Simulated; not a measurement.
**The series with 81 electrons, Tl to Bk¹⁶⁺**

What does a rising nuclear charge do to the levels of a fixed set of electrons? The series is run ion by ion, all in [Hg] 6p1.

The numbers are computed with a radial shooting solver on a logarithmic mesh, Libxc functionals (scalar-relativistic Kohn-Sham, SCAN, spin-polarised, spherical densities, finite nucleus; open shells are filled with parallel spins first), except any that are marked as measured or tabulated.

## Step 1: The atom as given

| Quantity | Value |
| --- | --- |
| electrons | 81 |
| ions | Tl, Bi²⁺, At⁴⁺, Fr⁶⁺, Ac⁸⁺, Pa¹⁰⁺, Np¹²⁺, Am¹⁴⁺, Bk¹⁶⁺ |
| configuration | [Hg] 6p1 |

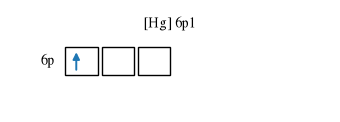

The shells outside the core, filled by Hund's rule for the drawing.

In the logs a row gives level, spin channel, occupation and eigenvalue; Etot, Ekin, Encl (electron-nucleus), Eh (Hartree) and Exc are energies, all in hartree; err is the last residual, it the number of iterations.

## Step 2: Tl

The run's settings:

```text
Z 81
configuration [Hg] 6p1
relativity scalar-relativistic
functional scan,scan
spin polarised
nucleus finite rms 5.4759 fm
c 137.035999084
```

Launch:

```console
$ python run_ks.py task.json out
```

The same process makes all the runs of this session.

Output:

```text
1s      1   1.0000       -3148.80684323
2s      1   1.0000        -561.74177997
2p      1   3.0000        -483.11750069
3s      1   1.0000        -134.56876660
3p      1   3.0000        -111.81301487
3d      1   5.0000         -88.15813901
4s      1   1.0000         -30.27642944
4p      1   3.0000         -22.78378141
4d      1   5.0000         -13.95954259
4f      1   7.0000          -4.23482247
5s      1   1.0000          -4.90130076
5p      1   3.0000          -2.86115598
5d      1   5.0000          -0.58147238
6s      1   1.0000          -0.37616028
6p      1   1.0000          -0.10166965
1s      2   1.0000       -3148.80658866
2s      2   1.0000        -561.74175026
2p      2   3.0000        -483.11737312
3s      2   1.0000        -134.56864555
3p      2   3.0000        -111.81286317
3d      2   5.0000         -88.15800352
4s      2   1.0000         -30.27636463
4p      2   3.0000         -22.78372757
4d      2   5.0000         -13.95940252
4f      2   7.0000          -4.23448461
5s      2   1.0000          -4.90254634
5p      2   3.0000          -2.86315922
5d      2   5.0000          -0.57824513
6s      2   1.0000          -0.35578524
6p      2   0.0000          -0.05770000
Etot -20243.792440059573
Ekin 22788.32756642984
Encl -50474.619315306016
Eh 7822.303609556089
Exc -379.8043007394898
err 1.896252776879163e-06
it 12
```

Highest occupied level: 6p up at -2.767 eV.

Radial moments (bohr):

```
  level  occupation  energy (eV)    <r>  outermost maximum (interpolated)  90 % within  nodes
5p down           3      -77.911  1.007                             0.906         1.45      3
  5p up           3      -77.856  1.007                             0.906         1.46      3
  5d up           5      -15.823  1.396                              1.11         2.16      2
5d down           5      -15.735  1.385                              1.11         2.13      2
  6s up           1      -10.236  2.498                              2.07         3.72      5
6s down           1       -9.681  2.444                              2.06         3.60      5
  6p up           1       -2.767  3.682                              2.89         5.69      4
6p down           0       -1.570  3.485                              2.71         5.42      4
```

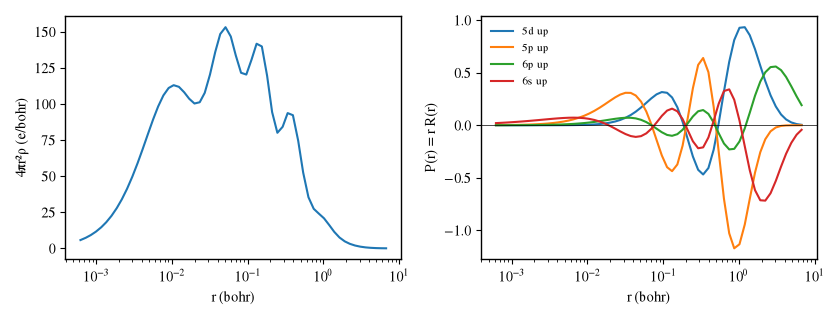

Radial density (left) and radial functions of outer levels (right).

## Step 3: Bi²⁺

The run's settings:

```text
Z 83
configuration [Hg] 6p1
relativity scalar-relativistic
functional scan,scan
spin polarised
nucleus finite rms 5.5211 fm
c 137.035999084
```

Output:

```text
1s      1   1.0000       -3334.69728726
2s      1   1.0000        -600.83712210
2p      1   3.0000        -514.06453483
3s      1   1.0000        -146.03531221
3p      1   3.0000        -121.11183819
3d      1   5.0000         -95.98578834
4s      1   1.0000         -34.27600317
4p      1   3.0000         -26.07347341
4d      1   5.0000         -16.65046039
4f      1   7.0000          -6.31664511
5s      1   1.0000          -6.54957359
5p      1   3.0000          -4.25102363
5d      1   5.0000          -1.66232881
6s      1   1.0000          -1.15286105
6p      1   1.0000          -0.72611337
1s      2   1.0000       -3334.69662346
2s      2   1.0000        -600.83683733
2p      2   3.0000        -514.06402354
3s      2   1.0000        -146.03491277
3p      2   3.0000        -121.11134856
3d      2   5.0000         -95.98525878
4s      2   1.0000         -34.27551763
4p      2   3.0000         -26.07304326
4d      2   5.0000         -16.64977369
4f      2   7.0000          -6.31546872
5s      2   1.0000          -6.55035662
5p      2   3.0000          -4.25325902
5d      2   5.0000          -1.65752865
6s      2   1.0000          -1.12953220
6p      2   0.0000          -0.67880025
Etot -21526.718479351926
Ekin 24400.183887114443
Encl -53741.796672183096
Eh 8210.47160895657
Exc -395.5773032398432
err 5.435377833822021e-06
it 12
```

Run time: 0.26 s. Hardware: 1 thread of Arm Neoverse V2, shared host; peak memory 0.24 GiB.

6p up is the highest filled level (-19.759 eV).

## Step 4: At⁴⁺

The run's settings:

```text
Z 85
configuration [Hg] 6p1
relativity scalar-relativistic
functional scan,scan
spin polarised
nucleus finite rms 5.5391 fm
c 137.035999084
```

Output:

```text
1s      1   1.0000       -3528.33688965
2s      1   1.0000        -642.13310157
2p      1   3.0000        -546.38409630
3s      1   1.0000        -158.38329420
3p      1   3.0000        -131.08043761
3d      1   5.0000        -104.40211137
4s      1   1.0000         -38.76632832
4p      1   3.0000         -29.78593643
4d      1   5.0000         -19.73430920
4f      1   7.0000          -8.78164005
5s      1   1.0000          -8.52162812
5p      1   3.0000          -5.93507100
5d      1   5.0000          -3.02183601
6s      1   1.0000          -2.15069159
6p      1   1.0000          -1.56860683
1s      2   1.0000       -3528.33583181
2s      2   1.0000        -642.13254842
2p      2   3.0000        -546.38319125
3s      2   1.0000        -158.38259243
3p      2   3.0000        -131.07959408
3d      2   5.0000        -104.40117328
4s      2   1.0000         -38.76540566
4p      2   3.0000         -29.78509565
4d      2   5.0000         -19.73307073
4f      2   7.0000          -8.77970790
5s      2   1.0000          -8.52194730
5p      2   3.0000          -5.93746530
5d      2   5.0000          -3.01664114
6s      2   1.0000          -2.12052587
6p      2   0.0000          -1.51369865
Etot -22859.98595665764
Ekin 26100.17878470377
Encl -57139.32452427705
Eh 8590.511211149127
Exc -411.3514282334877
err 7.387413898051696e-06
it 12
```

It took 0.25 s on 1 thread of Arm Neoverse V2, shared host; peak memory 0.24 GiB.

The top filled level is 6p up, -42.684 eV.

## Step 5: Fr⁶⁺

The run's settings:

```text
Z 87
configuration [Hg] 6p1
relativity scalar-relativistic
functional scan,scan
spin polarised
nucleus finite rms 5.6951 fm
c 137.035999084
```

Output:

```text
1s      1   1.0000       -3729.81484575
2s      1   1.0000        -685.64763546
2p      1   3.0000        -580.03915544
3s      1   1.0000        -171.57940435
3p      1   3.0000        -141.67048008
3d      1   5.0000        -113.35416370
4s      1   1.0000         -43.69917894
4p      1   3.0000         -33.86732160
4d      1   5.0000         -23.15614054
4f      1   7.0000         -11.57457765
5s      1   1.0000         -10.76600538
5p      1   3.0000          -7.86113125
5d      1   5.0000          -4.61079585
6s      1   1.0000          -3.32968726
6p      1   1.0000          -2.58441063
1s      2   1.0000       -3729.81338878
2s      2   1.0000        -685.64680284
2p      2   3.0000        -580.03784668
3s      2   1.0000        -171.57837802
3p      2   3.0000        -141.66926845
3d      2   5.0000        -113.35280741
4s      2   1.0000         -43.69782067
4p      2   3.0000         -33.86613024
4d      2   5.0000         -23.15435679
4f      2   7.0000         -11.57194291
5s      2   1.0000         -10.76612044
5p      2   3.0000          -7.86386828
5d      2   5.0000          -4.60545668
6s      2   1.0000          -3.29235562
6p      2   0.0000          -2.52117374
Etot -24244.147805560617
Ekin 27891.13170490286
Encl -60674.746768511206
Eh 8966.660004291158
Exc -427.1927462434296
err 7.705963693045125e-06
it 12
```

Wall time 0.25 s (1 thread of Arm Neoverse V2, shared host); peak memory 0.24 GiB.

6p up is the highest filled level (-70.325 eV).

## Step 6: Ac⁸⁺

The run's settings:

```text
Z 89
configuration [Hg] 6p1
relativity scalar-relativistic
functional scan,scan
spin polarised
nucleus finite rms 5.6697 fm
c 137.035999084
```

Output:

```text
1s      1   1.0000       -3939.77388227
2s      1   1.0000        -731.51683626
2p      1   3.0000        -615.02013808
3s      1   1.0000        -185.64131585
3p      1   3.0000        -152.86311684
3d      1   5.0000        -122.81832836
4s      1   1.0000         -49.06247959
4p      1   3.0000         -38.29481807
4d      1   5.0000         -26.89136756
4f      1   7.0000         -14.67057308
5s      1   1.0000         -13.26391899
5p      1   3.0000         -10.00781551
5d      1   5.0000          -6.40825934
6s      1   1.0000          -4.67605681
6p      1   1.0000          -3.75677436
1s      2   1.0000       -3939.77201932
2s      2   1.0000        -731.51571313
2p      2   3.0000        -615.01841548
3s      2   1.0000        -185.63994402
3p      2   3.0000        -152.86152509
3d      2   5.0000        -122.81654649
4s      2   1.0000         -49.06069365
4p      2   3.0000         -38.29320512
4d      2   5.0000         -26.88904763
4f      2   7.0000         -14.66727124
5s      2   1.0000         -13.26406761
5p      2   3.0000         -10.01109529
5d      2   5.0000          -6.40291003
6s      2   1.0000          -4.63145433
6p      2   0.0000          -3.68495102
Etot -25681.15190339327
Ekin 29783.42956970718
Encl -64362.304866190156
Eh 9340.873999376412
Exc -443.1506062867045
err 7.5737145844085794e-06
it 12
```

It took 0.26 s on 1 thread of Arm Neoverse V2, shared host; peak memory 0.24 GiB.

The top filled level is 6p up, -102.23 eV.

## Step 7: Pa¹⁰⁺

The run's settings:

```text
Z 91
configuration [Hg] 6p1
relativity scalar-relativistic
functional scan,scan
spin polarised
nucleus finite rms 5.6995 fm
c 137.035999084
```

Output:

```text
1s      1   1.0000       -4158.32044200
2s      1   1.0000        -779.80499301
2p      1   3.0000        -651.33080661
3s      1   1.0000        -200.57823217
3p      1   3.0000        -164.65071899
3d      1   5.0000        -132.78181392
4s      1   1.0000         -54.84996692
4p      1   3.0000         -43.05598606
4d      1   5.0000         -30.92604221
4f      1   7.0000         -18.05524050
5s      1   1.0000         -16.00608204
5p      1   3.0000         -12.36386429
5d      1   5.0000          -8.40256872
6s      1   1.0000          -6.18296329
6p      1   1.0000          -5.07670026
1s      2   1.0000       -4158.31816483
2s      2   1.0000        -779.80356696
2p      2   3.0000        -651.32865842
3s      2   1.0000        -200.57649331
3p      2   3.0000        -164.64873493
3d      2   5.0000        -132.77959848
4s      2   1.0000         -54.84779237
4p      2   3.0000         -43.05404875
4d      2   5.0000         -30.92319434
4f      2   7.0000         -18.05129544
5s      2   1.0000         -16.00647158
5p      2   3.0000         -12.36789039
5d      2   5.0000          -8.39732780
6s      2   1.0000          -6.13103069
6p      2   0.0000          -4.99613098
Etot -27171.64851320617
Ekin 31780.196259929806
Encl -68206.85324971713
Eh 9714.25645366662
Exc -459.24797708546794
err 7.104234408335443e-06
it 12
```

Wall time 0.26 s (1 thread of Arm Neoverse V2, shared host); peak memory 0.24 GiB.

Highest occupied level: 6p up at -138.14 eV.

## Step 8: Np¹²⁺

The run's settings:

```text
Z 93
configuration [Hg] 6p1
relativity scalar-relativistic
functional scan,scan
spin polarised
nucleus finite rms 5.7436 fm
c 137.035999084
```

Output:

```text
1s      1   1.0000       -4385.87885743
2s      1   1.0000        -830.63717090
2p      1   3.0000        -688.97861421
3s      1   1.0000        -216.41765384
3p      1   3.0000        -177.03030070
3d      1   5.0000        -143.23627452
4s      1   1.0000         -61.06412394
4p      1   3.0000         -48.14363429
4d      1   5.0000         -35.25113982
4f      1   7.0000         -21.71906057
5s      1   1.0000         -18.98907779
5p      1   3.0000         -14.92263320
5d      1   5.0000         -10.58635745
6s      1   1.0000          -7.84705497
6p      1   1.0000          -6.53867585
1s      2   1.0000       -4385.87615823
2s      2   1.0000        -830.63542930
2p      2   3.0000        -688.97602866
3s      2   1.0000        -216.41552684
3p      2   3.0000        -177.02791331
3d      2   5.0000        -143.23361859
4s      2   1.0000         -61.06157689
4p      2   3.0000         -48.14132542
4d      2   5.0000         -35.24777271
4f      2   7.0000         -21.71448803
5s      2   1.0000         -18.98989402
5p      2   3.0000         -14.92761783
5d      2   5.0000         -10.58135251
6s      2   1.0000          -7.78775156
6p      2   0.0000          -6.44919349
Etot -28717.114225865902
Ekin 33889.236982096074
Encl -72218.43165221058
Eh 10087.591660614544
Exc -475.5112163659378
err 6.511781399445905e-06
it 12
```

Run time: 0.26 s. Hardware: 1 thread of Arm Neoverse V2, shared host; peak memory 0.24 GiB.

The top filled level is 6p up, -177.93 eV.

## Step 9: Am¹⁴⁺

The run's settings:

```text
Z 95
configuration [Hg] 6p1
relativity scalar-relativistic
functional scan,scan
spin polarised
nucleus finite rms 5.9048 fm
c 137.035999084
```

Output:

```text
1s      1   1.0000       -4622.62711842
2s      1   1.0000        -884.10451654
2p      1   3.0000        -727.97569187
3s      1   1.0000        -233.18159391
3p      1   3.0000        -190.00236361
3d      1   5.0000        -154.17651792
4s      1   1.0000         -67.70857070
4p      1   3.0000         -53.55374997
4d      1   5.0000         -39.86064819
4f      1   7.0000         -25.65542980
5s      1   1.0000         -22.21181184
5p      1   3.0000         -17.68010893
5d      1   5.0000         -12.95470633
6s      1   1.0000          -9.66672686
6p      1   1.0000          -8.13914025
1s      2   1.0000       -4622.62398945
2s      2   1.0000        -884.10244601
2p      2   3.0000        -727.97265647
3s      2   1.0000        -233.17905728
3p      2   3.0000        -189.99956189
3d      2   5.0000        -154.17341440
4s      2   1.0000         -67.70551974
4p      2   3.0000         -53.55107763
4d      2   5.0000         -39.85677000
4f      2   7.0000         -25.65023948
5s      2   1.0000         -22.21322604
5p      2   3.0000         -17.68627734
5d      2   5.0000         -12.95008787
6s      2   1.0000          -9.60002333
6p      2   0.0000          -8.04054332
Etot -30318.44194692707
Ekin 36114.82786460174
Encl -76402.7369989556
Eh 10461.42381859021
Exc -491.95663116341734
err 5.94555321737855e-06
it 12
```

Run time: 0.27 s. Hardware: 1 thread of Arm Neoverse V2, shared host; peak memory 0.24 GiB.

6p up is the highest filled level (-221.48 eV).

## Step 10: Bk¹⁶⁺

The run's settings:

```text
Z 97
configuration [Hg] 6p1
relativity scalar-relativistic
functional scan,scan
spin polarised
nucleus finite rms 5.8153 fm
c 137.035999084
```

Output:

```text
1s      1   1.0000       -4869.89119867
2s      1   1.0000        -940.50810324
2p      1   3.0000        -768.33037814
3s      1   1.0000        -250.94367108
3p      1   3.0000        -203.56747087
3d      1   5.0000        -165.59741309
4s      1   1.0000         -74.80240038
4p      1   3.0000         -59.28347379
4d      1   5.0000         -44.74977065
4f      1   7.0000         -29.85900593
5s      1   1.0000         -25.67854380
5p      1   3.0000         -20.63357881
5d      1   5.0000         -15.50395033
6s      1   1.0000         -11.64260909
6p      1   1.0000          -9.87564893
1s      2   1.0000       -4869.88763049
2s      2   1.0000        -940.50568915
2p      2   3.0000        -768.32687878
3s      2   1.0000        -250.94070132
3p      2   3.0000        -203.56424345
3d      2   5.0000        -165.59385451
4s      2   1.0000         -74.79877389
4p      2   3.0000         -59.28047599
4d      2   5.0000         -44.74539049
4f      2   7.0000         -29.85320496
5s      2   1.0000         -25.68071826
5p      2   3.0000         -20.64118481
5d      2   5.0000         -15.49989324
6s      2   1.0000         -11.56848321
6p      2   0.0000          -9.76764794
Etot -31979.465812546372
Ekin 38479.79529348981
Encl -80786.97816692982
Eh 10836.348663478393
Exc -508.63160258475017
err 5.450456045349183e-06
it 12
```

It took 0.27 s on 1 thread of Arm Neoverse V2, shared host; peak memory 0.24 GiB.

6p up is the highest filled level (-268.73 eV).

## Step 11: All runs together

```
  ion  E (hartree)  ε(5d down) (eV)  ε(6s up) (eV)  ε(6s down) (eV)  ε(6p up) (eV)  ε(6p down, empty) (eV)  <r>(6p up) (bohr)
   Tl  -20243.7924          -15.735        -10.236           -9.681         -2.767                  -1.570              3.682
 Bi²⁺  -21526.7185          -45.104        -31.371          -30.736        -19.759                 -18.471              2.602
 At⁴⁺  -22859.9860          -82.087        -58.523          -57.702        -42.684                 -41.190              2.169
 Fr⁶⁺  -24244.1478          -125.32        -90.605          -89.590        -70.325                 -68.605              1.900
 Ac⁸⁺  -25681.1519          -174.23        -127.24          -126.03        -102.23                 -100.27              1.708
Pa¹⁰⁺  -27171.6485          -228.50        -168.25          -166.83        -138.14                 -135.95              1.559
Np¹²⁺  -28717.1142          -287.93        -213.53          -211.92        -177.93                 -175.49              1.439
Am¹⁴⁺  -30318.4419          -352.39        -263.05          -261.23        -221.48                 -218.79              1.340
Bk¹⁶⁺  -31979.4658          -421.77        -316.81          -314.79        -268.73                 -265.79              1.255
```

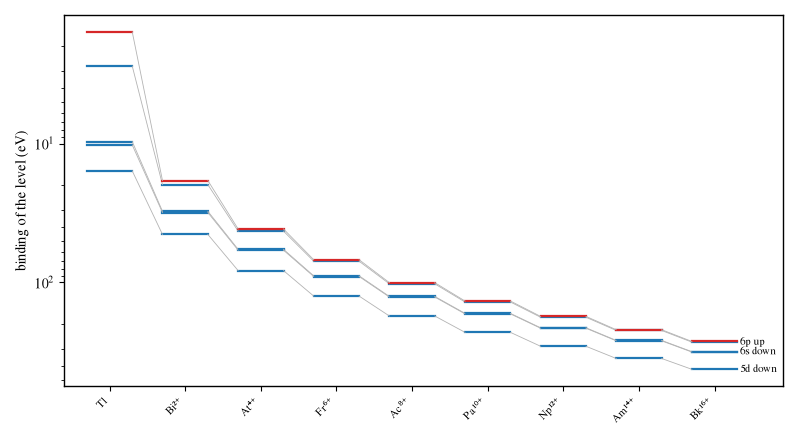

The outer levels along the series, on a logarithmic scale; empty levels red.

**Reading.** Between Tl and Bk¹⁶⁺, 6p up binds 97.1 times more strongly and its mean radius falls by a factor 2.93. The order of these tabulated levels, which need not hold every outer shell, does not change along the series. The configuration is held, so it need not be the ground state of every ion.
